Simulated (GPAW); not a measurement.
# Near-edge structure at the Co K edge of YCoC (P4_2/mmc), part 2 of 3

What does one-electron theory with a core hole give for the Co K edge of YCoC (P4_2/mmc)?

GPAW 26.7.0; X-ray absorption from dipole matrix elements to empty bands, plane-wave PAW LDA.

So far. Step 2 (The field without a hole): The mesh shows no gap, so the system is treated as a metal and the core electron is put at the Fermi level (neutral cell). Step 3 (Spectrum without a core hole, Co atom 3): Main maxima below 30 eV (height): 2.4 eV (0.65) and 11.0 eV (2.18). A K edge sees empty p states, which here mix into the lowest empty bands, so that weight starts at the zero.

## (5) Spectrum with XCH, Co atom 3

The holes are 7.3 Å apart. In GPAW the data set carries the hole's charge, so charge=0 means a charged cell and charge=-1 a neutral one. The excited electron is kept in the cell, where it fills the lowest empty states and screens the hole. After the field has converged, empty bands are computed with the density fixed and the dipole matrix elements are summed.

Contents of xas.py:

```python
import numpy as np
from ase import Atoms
from ase.parallel import parprint, paropen
from gpaw import GPAW, PW, FermiDirac, Mixer, MixerDif, setup_paths
from gpaw.test import gen
setup_paths.insert(0, '.')
gen('Co', name='fch1s', xcname='LDA', corehole=(1, 0, 1), write_xml=True)
from gpaw.mpi import world
world.barrier()

atoms = Atoms('Y8Co8C8',
    cell=[[0, 7.254276, 0],
     [-7.254276, 0, 0],
     [3.627138, 3.627138, 6.91468143]],
    scaled_positions=[[0.875, 0.125, 0.25],
     [0.875, 0.625, 0.25],
     [0.375, 0.125, 0.25],
     [0.375, 0.625, 0.25],
     [0.625, 0.375, 0.75],
     [0.625, 0.875, 0.75],
     [0.125, 0.375, 0.75],
     [0.125, 0.875, 0.75],
     [0, 0, 0.5],
     [0, 0.5, 0.5],
     [0.5, 0, 0.5],
     [0.5, 0.5, 0.5],
     [0.25, 0.75, 0],
     [0.25, 0.25, 0],
     [0.75, 0.75, 0],
     [0.75, 0.25, 0],
     [0.25, 0, 0],
     [0.25, 0.5, 0],
     [0.75, 0, 0],
     [0.75, 0.5, 0],
     [0.75, 0, 0.5],
     [0.75, 0.5, 0.5],
     [0.25, 0, 0.5],
     [0.25, 0.5, 0.5]],
    magmoms=[0.0, 0.0, 0.0, 0.0, 0.0, 0.0, 0.0, 0.0, 3.0, 3.0, 3.0, 3.0, 3.0, 3.0, 3.0, 3.0, 0.0, 0.0, 0.0, 0.0, 0.0, 0.0, 0.0, 0.0],
    pbc=True)
atoms.calc = calc = GPAW(legacy_gpaw=True, mode=PW(430, force_complex_dtype=True), xc='LDA', setups={8: 'fch1s'},
    kpts={'size': (3, 3, 3), 'gamma': True}, occupations=FermiDirac(0.1),
    charge=-1, mixer=MixerDif(0.05, 8, 50), maxiter=150,
    convergence={'density': 0.0001, 'eigenstates': 1e-6}, txt='scf.txt')
energy = atoms.get_potential_energy() + calc.get_reference_energy()
ef = calc.get_fermi_level()
out = dict(energy=energy, fermi=ef, forces=atoms.get_forces().tolist(), magmoms=atoms.get_magnetic_moments().tolist())
parprint(f'all-electron energy {energy:.4f} eV, Fermi level {ef:.4f} eV')
ev = np.array([[calc.get_eigenvalues(k, s) for k in range(len(calc.get_ibz_k_points()))] for s in range(calc.get_number_of_spins())])
out['homo'], out['lumo'], out['counts'] = ev[ev < ef].max(), ev[ev > ef].min(), sorted(set((ev < ef).sum((0, 2)).tolist()))
out['filled'] = (ev[:, 0] < ef).sum(1).tolist()

from ase.units import Ha
from gpaw.xas import dipole_matrix_elements
nb = int(calc.get_number_of_electrons() / 2) + 299
top, nb = nb, nb + 8 + nb // 12
nscf = calc.fixed_density(kpts={'size': (3, 3, 3), 'gamma': True}, nbands=nb,
    convergence={'bands': top, 'eigenstates': 5e-3}, maxiter=60, txt='nscf.txt')
cell = atoms.cell.array
ops = [cell.T @ U.T @ np.linalg.inv(cell.T) for U in nscf.wfs.kd.symmetry.op_scc]
E = np.arange(-6, 34, 0.1)
fwhm = np.interp(E, [4, 25], [1.33, 3.5])
Y, X, zero, highest = 0, 0, 1e9, 1e9
for spin in range(nscf.get_number_of_spins()):
    wfs = nscf.wfs
    mine = wfs.bd.get_slice()  # this rank's bands
    A = dipole_matrix_elements(wfs.setups[8])
    eps = np.zeros((wfs.kd.nibzkpts, nb))
    d = np.zeros((3, A.shape[1], wfs.kd.nibzkpts, nb), complex)
    for kpt in wfs.kpt_u:
        if kpt.s == spin and 8 in kpt.P_ani:
            eps[kpt.k, mine] = kpt.eps_n * Ha
            d[:, :, kpt.k, mine] = (kpt.weight * wfs.nspins / 2) ** 0.5 * np.inner(A, kpt.P_ani[8])
    world.sum(eps)
    world.sum(d)
    T = np.einsum('amkn,bmkn->abkn', d, d.conj()).real
    T = sum(np.einsum('ai,ijkn,bj->abkn', R, T, R) for R in ops) / len(ops)
    empty = eps > ef
    zero, highest = min(zero, eps[empty].min()), min(highest, eps[:, top - 1].min())
    lines = [(eps, T, empty)] if spin == 0 else lines + [(eps, T, empty)]
for eps, T, empty in lines:
    f = np.einsum('aakn->akn', T).reshape(3, -1)
    x = eps.ravel() - zero
    w = np.interp(x, E, fwhm) / 2.35482
    g = np.exp(-0.5 * ((E[:, None] - x) / w) ** 2) / (w * (2 * np.pi) ** 0.5)
    Y = Y + (f * empty.ravel()) @ g.T
    X = X + (f * ~empty.ravel()) @ g.T
out.update(E=E.round(2).tolist(), xas=Y.tolist(), xes=X.tolist(), zero=zero, valid=highest - zero, nk=len(eps), nb=nb)
for i in range(0, len(E), 10):
    parprint(f'{E[i]:7.2f}', *(f'{v:10.3e}' for v in Y[:, i]))
import json
with paropen('out.json', 'w') as f:
    json.dump(out, f)
```

On the command line:

```bash
OMP_NUM_THREADS=1 mpirun -n 4 gpaw python xas.py
```

Numbers of over 12 decimals in the logs are rounded to 6 here.

Log:

```text
Input parameters:
  charge: -1
  convergence: {density: 0.0001,
                eigenstates: 1e-06}
  kpts: {gamma: True,
         size: (3, 3, 3)}
  maxiter: 150
  mixer: {backend: pulay,
          beta: 0.05,
          method: difference,
          nmaxold: 8,
          weight: 50}
  mode: {ecut: 430.0,
         force_complex_dtype: True,
         name: pw}
  occupations: {fixmagmom: False,
                name: fermi-dirac,
                width: 0.1}
  setups: {8: fch1s}

Initialize ...

[... PAW data sets ...]

Reference energy: -1039027.352881  # eV

Spin-polarized calculation.
Initial magnetic moment: 24.000000

[... convergence settings ...]
Symmetries present (total): 2
  [... symmetry matrices ...]

27 k-points: 3 x 3 x 3 Monkhorst-Pack grid
14 k-points in the irreducible part of the Brillouin zone
       k-points in crystal coordinates                weights
   0:     0.00000000    0.00000000    0.00000000          1/27
   1:     0.00000000    0.00000000    0.33333333          2/27
   2:     0.00000000    0.33333333   -0.33333333          2/27
   3:     0.00000000    0.33333333    0.00000000          2/27
   4:     0.00000000    0.33333333    0.33333333          2/27
   5:     0.33333333   -0.33333333   -0.33333333          2/27
   6:     0.33333333   -0.33333333    0.00000000          2/27
   7:     0.33333333   -0.33333333    0.33333333          2/27
   8:     0.33333333    0.00000000   -0.33333333          2/27
   9:     0.33333333    0.00000000    0.00000000          2/27
          ...
  13:     0.33333333    0.33333333    0.33333333          2/27

Wave functions: Plane wave expansion
  Cutoff energy: 430.000 eV
  Number of coefficients (min, max): 7340, 7415
  Pulay-stress correction: 0.000000 eV/Ang^3 (de/decut=0.000000)
  Using FFTW library
  Wavefunction extrapolation:
    Improved wavefunction reuse through dual PAW basis

Occupation numbers: Fermi-Dirac:
  width: 0.1000  # eV

Eigensolver
   Davidson(niter=2)

Densities:
  Coarse grid: 35*35*42 grid
  Fine grid: 70*70*84 grid
  Total Charge: 0.000000

Density mixing:
  Method: difference
  Backend: pulay
  Linear mixing parameter: 0.05
  old densities: 8
  Width of damping distribution: 1.1
  Damping of long wavelength oscillations: 50

[... Hamiltonian set-up ...]
Number of atoms: 24
Number of atomic orbitals: 208
Number of bands in calculation: 135
Number of valence electrons: 193
Bands to converge: occupied

... initialized

Initializing position-dependent things.

Density initialized from atomic densities
Creating initial wave functions:
  135 bands from LCAO basis set

               Y        Y

             Y      C Y      C
                   Co       Co
               Y C      Y C
                Co       Co
             Y        Y
          Co  C    Co  C

       Co   C   Co   C

Atomic positions and initial magnetic moments

Positions:
   0 Y      0.000000    7.254276    1.728670    ( 0.0000,  0.0000,  0.0000)
   1 Y     -3.627138    7.254276    1.728670    ( 0.0000,  0.0000,  0.0000)
   2 Y      0.000000    3.627138    1.728670    ( 0.0000,  0.0000,  0.0000)
   3 Y     -3.627138    3.627138    1.728670    ( 0.0000,  0.0000,  0.0000)
   4 Y      0.000000    7.254276    5.186011    ( 0.0000,  0.0000,  0.0000)
   5 Y     -3.627138    7.254276    5.186011    ( 0.0000,  0.0000,  0.0000)
   6 Y      0.000000    3.627138    5.186011    ( 0.0000,  0.0000,  0.0000)
[...]
21 C     -1.813569    7.254276    3.457341    ( 0.0000,  0.0000,  0.0000)
  22 C      1.813569    3.627138    3.457341    ( 0.0000,  0.0000,  0.0000)
  23 C     -1.813569    3.627138    3.457341    ( 0.0000,  0.0000,  0.0000)

Unit cell:
           periodic     x           y           z      points  spacing
  1. axis:    yes    0.000000    7.254276    0.000000    35     0.1835
  2. axis:    yes   -7.254276    0.000000    0.000000    35     0.1835
[...]
4 Y  ( 0.000000,  0.000000, -0.000323)
   5 Y  ( 0.000000,  0.000000, -0.000323)
   6 Y  ( 0.000000,  0.000000, -0.000323)
   7 Y  ( 0.000000,  0.000000, -0.000323)
   8 Co ( 0.000000,  0.000000, -0.015306)
   9 Co ( 0.000000,  0.000000,  0.014498)
  10 Co ( 0.000000,  0.000000,  0.019484)
  11 Co ( 0.000000,  0.000000,  0.002959)
  12 Co ( 0.000000,  0.000000, -0.015006)
  13 Co ( 0.000000,  0.000000,  0.040782)
  14 Co ( 0.000000,  0.000000,  0.040782)
  15 Co ( 0.000000,  0.000000, -0.015006)
  16 C  ( 0.000000,  0.000000, -0.000171)
  17 C  ( 0.000000,  0.000000, -0.000171)
  18 C  ( 0.000000,  0.000000, -0.000171)
  19 C  ( 0.000000,  0.000000, -0.000171)
  20 C  ( 0.000000,  0.000000,  0.000484)
  21 C  ( 0.000000,  0.000000, -0.000062)
  22 C  ( 0.000000,  0.000000,  0.000484)
  23 C  ( 0.000000,  0.000000, -0.000062)

Energy contributions relative to reference atoms: (reference = -1039027.352881)

Kinetic:       +161.576288
Potential:     -158.855664
External:        +0.000000
XC:            -251.029937
Entropy (-ST):   -0.482641
Local:           +0.149884
SIC:             +0.000000
--------------------------
Free energy:   -248.642071
Extrapolated:  -248.400750

Spin contamination: 13.422274 electrons
Showing only first 2 kpts
                      Up                     Down
 Kpt  Band  Eigenvalues  Occupancy  Eigenvalues  Occupancy
  0    94      7.43427    0.96308      7.44853    0.95766
  0    95      7.51375    0.92177      7.53517    0.90486
  0    96      7.82137    0.35215      7.81615    0.36415
  0    97      7.88869    0.21707      7.88839    0.21757

  1    94      7.48724    0.93887      7.49727    0.93285
  1    95      7.54613    0.89499      7.56299    0.87805
  1    96      7.72964    0.57632      7.72559    0.58617
  1    97      7.76965    0.47691      7.76978    0.47659

Fermi level: 7.76041

No gap
No difference between direct/indirect transitions

Forces in eV/Ang:
  0 Y    -0.05913   -0.07718   -0.09577
  1 Y     0.05912   -0.07718   -0.09577
  2 Y    -0.05913    0.07719   -0.09577
  3 Y     0.05912    0.07719   -0.09577
  4 Y    -0.05912   -0.07719    0.09577
  5 Y     0.05913   -0.07719    0.09577
  6 Y    -0.05912    0.07718    0.09577
[...]
21 C     0.00000    0.03965    0.00004
 22 C    -0.00000    0.73395   -0.00004
 23 C    -0.00000   -0.03965   -0.00004
Scalar-relativistic atomic LDA calculation for Co (Cobalt, Z=27)
Core hole in 1s state (1s occupation: 1.0)
600 radial gridpoints.
|------------------------------------------------|
|------------------------------------------------|
[... the atom generator's iteration count ...]

Energy contributions:
-------------------------
Kinetic:    +1117.527765
XC:           -49.533280
Potential:  -2174.368641
-------------------------
Total:      -1106.374157

state      eigenvalue         ekin         rmax
-----------------------------------------------
1s^1.0 :  -290.074414   367.184648        0.037
2s^2.0 :   -35.766375    70.465480        0.209
2p^6.0 :   -31.568416    70.010072        0.166
3s^2.0 :    -4.531985    15.727089        0.647
3p^6.0 :    -3.199134    14.176885        0.646
3d^7.0 :    -0.908936     9.869605        0.615
4s^2.0 :    -0.553139     1.874503        2.055
4p^0.0 :    -0.331654     1.233177        2.485
-----------------------------------------------
(units: Bohr and Hartree)

Generating PAW setup
Kinetic energy of the core from tauc = 1052.724271
Cutoffs:
rc(s)=1.900
rc(p)=2.000
rc(d)=1.900
rc(vbar)=1.710
rc(comp)=1.900
rc(nct)=2.000

Kinetic energy of the core states: 1044.691527
Charge: 1.0
Core electrons: 17.0
Valence electrons: 9.0
Pseudo-core charge: 0.800532
Shape function alpha=2.770
Pseudo-electron charge 4.516357
state    eigenvalue         norm
--------------------------------
4s(2) :    -0.553139     1.014595
*s    :     0.446861
4p(0) :    -0.331654     0.998497
*p    :     0.668346
3d(7) :    -0.908936     0.240948
*d    :     0.091064
--------------------------------

Diagonalizing with gridspacing h=0.050

state   all-electron     PAW
-------------------------------
4s:      -0.553139    -0.553334
4p:      -0.331654    -0.331796
3d:      -0.908936    -0.909580
*f:                   -0.020264
-------------------------------
all-electron energy -1039275.7536 eV, Fermi level 7.7604 eV
  -6.00  7.489e-33  3.823e-34  1.081e-33
  -5.00  2.606e-25  1.237e-26  5.007e-26
  -4.00  3.994e-19  1.782e-20  1.039e-19
  -3.00  2.716e-14  1.175e-15  9.733e-15
  -2.00  8.334e-11  3.807e-12  4.149e-11
  -1.00  1.220e-08  7.123e-10  8.172e-09
  -0.00  1.103e-07  9.812e-09  7.899e-08
[...]
31.00  6.974e-07  7.549e-07  6.203e-07
  32.00  6.170e-07  7.697e-07  6.470e-07
  33.00  5.040e-07  7.701e-07  6.204e-07
[key lines of the parts left out:]
Converged after 28 iterations.
Dipole moment: (0.000000, -0.000000, -0.000000) |e|*Ang
```

Wall time 34 min (4 MPI ranks of Arm Neoverse V1, shared host); peak memory 1.5 GiB; 2.3 h of CPU time.

The Co K spectrum, Co atom 3, excited-electron core hole (neutral cell) (energy from the lowest empty level; intensity scaled to a mean of 1 over the first 20 eV; polarised curves are means over the symmetry-equivalent atoms):

```csv
E (eV),isotropic,ε ⊥ c,ε ∥ c
-2.0,0.00,0.00,0.00
-0.5,0.10,0.09,0.12
1.0,0.39,0.37,0.43
2.5,0.62,0.47,0.93
4.0,0.39,0.39,0.37
5.5,0.36,0.33,0.42
7.0,0.44,0.29,0.74
8.5,0.89,0.76,1.15
10.0,1.88,1.71,2.22
11.5,1.97,1.55,2.79
13.0,1.19,0.72,2.15
14.5,1.07,0.87,1.47
16.0,1.04,1.04,1.03
17.5,1.20,1.31,0.97
19.0,1.55,1.81,1.05
20.5,1.55,1.75,1.15
22.0,1.47,1.56,1.29
23.5,1.56,1.66,1.37
25.0,1.59,1.66,1.46
26.5,1.58,1.58,1.58
28.0,1.75,1.76,1.75
29.5,2.09,2.20,1.88
31.0,2.32,2.44,2.08
```

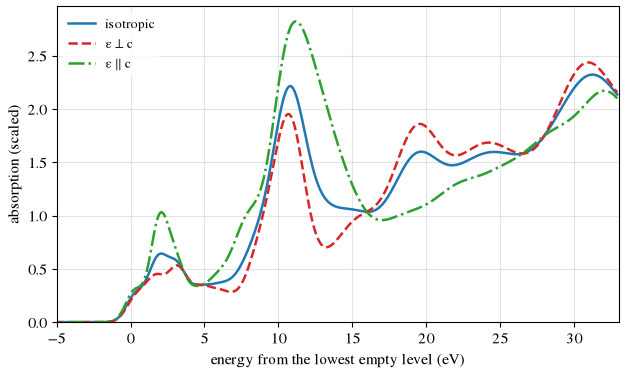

The Co K edge, Co atom 3, excited-electron core hole (neutral cell): main maxima at 2.1, 10.8 and 19.7 eV.

Main maxima below 30 eV (height): 2.1 eV (0.64), 10.8 eV (2.22) and 19.7 eV (1.60). 

The total-energy difference is 7688.65 eV.

## (6) Cell without a hole, the energy reference

The cell and mesh change for the next run, so it gets a reference energy of its own.

Contents of scf.py:

```python
import numpy as np
from ase import Atoms
from ase.parallel import parprint, paropen
from gpaw import GPAW, PW, FermiDirac, Mixer, MixerDif, setup_paths
from gpaw.test import gen
setup_paths.insert(0, '.')
gen('Co', name='nch1s', xcname='LDA', corehole=(1, 0, 0), write_xml=True)
from gpaw.mpi import world
world.barrier()

atoms = Atoms('Y2Co2C2',
    cell=[[3.627138, 0, 0],
     [0, 3.627138, 0],
     [0, 0, 6.91468143]],
    scaled_positions=[[0, 0, 0.25],
     [0, 0, 0.75],
     [0.5, 0.5, 0.5],
     [0.5, 0.5, 0],
     [0, 0.5, 0],
     [0.5, 0, 0.5]],
    magmoms=[0.0, 0.0, 3.0, 3.0, 0.0, 0.0],
    pbc=True)
atoms.calc = calc = GPAW(legacy_gpaw=True, mode=PW(430, force_complex_dtype=True), xc='LDA', setups={2: 'nch1s'},
    kpts={'size': (5, 5, 3), 'gamma': True}, occupations=FermiDirac(0.1),
    charge=0, mixer=MixerDif(0.05, 8, 50), maxiter=150,
    convergence={'density': 0.0001, 'eigenstates': 1e-6}, txt='scf.txt')
energy = atoms.get_potential_energy() + calc.get_reference_energy()
ef = calc.get_fermi_level()
out = dict(energy=energy, fermi=ef, forces=atoms.get_forces().tolist(), magmoms=atoms.get_magnetic_moments().tolist())
parprint(f'all-electron energy {energy:.4f} eV, Fermi level {ef:.4f} eV')
ev = np.array([[calc.get_eigenvalues(k, s) for k in range(len(calc.get_ibz_k_points()))] for s in range(calc.get_number_of_spins())])
out['homo'], out['lumo'], out['counts'] = ev[ev < ef].max(), ev[ev > ef].min(), sorted(set((ev < ef).sum((0, 2)).tolist()))
out['filled'] = (ev[:, 0] < ef).sum(1).tolist()
import json
with paropen('out.json', 'w') as f:
    json.dump(out, f)
```

On the command line:

```bash
OMP_NUM_THREADS=1 mpirun -n 4 gpaw python scf.py
```

Log:

```text
Input parameters:
  convergence: {density: 0.0001,
                eigenstates: 1e-06}
  kpts: {gamma: True,
         size: (5, 5, 3)}
  maxiter: 150
  mixer: {backend: pulay,
          beta: 0.05,
          method: difference,
          nmaxold: 8,
          weight: 50}
  mode: {ecut: 430.0,
         force_complex_dtype: True,
         name: pw}
  occupations: {fixmagmom: False,
                name: fermi-dirac,
[...]
*s    :     0.791543
4p(0) :    -0.050964     0.994237
*p    :     0.949036
3d(7) :    -0.310948     0.336991
*d    :     0.689052
--------------------------------

Diagonalizing with gridspacing h=0.050

state   all-electron     PAW
-------------------------------
4s:      -0.208457    -0.208580
4p:      -0.050964    -0.050994
3d:      -0.310948    -0.311607
*f:                    0.071191
-------------------------------
all-electron energy -261741.0298 eV, Fermi level 7.7691 eV
[key lines of the parts left out:]
Converged after 26 iterations.
Dipole moment: (0.000000, 0.000000, -0.000000) |e|*Ang
Free energy:    -51.199897
Fermi level: 7.76908
```

Wall time 33 s (4 MPI ranks); peak memory 0.26 GiB.

[end of part 2 of 3]

[Banner, clock and machine lines of the logs are left out without a mark of their own.]

[Logs are printed without paths, hosts, clocks, repeated set-up lines and the standing remarks that a program may print on its own settings, such as how far it seeks lower states.]

[Hosts, paths, dates, database ids (printed as entryN), source tags and the programs' standing remarks are cut or masked in the printed files.]

[Lists of maxima count a maximum above −3 eV only where it reaches 4 % of the highest in the window and stands out from its surroundings by 2 % of it (1.5 % where it reaches 55 %); shoulders and weaker maxima are passed over, and of the rest the first, up to two pre-edge ones and the few strongest are named.]
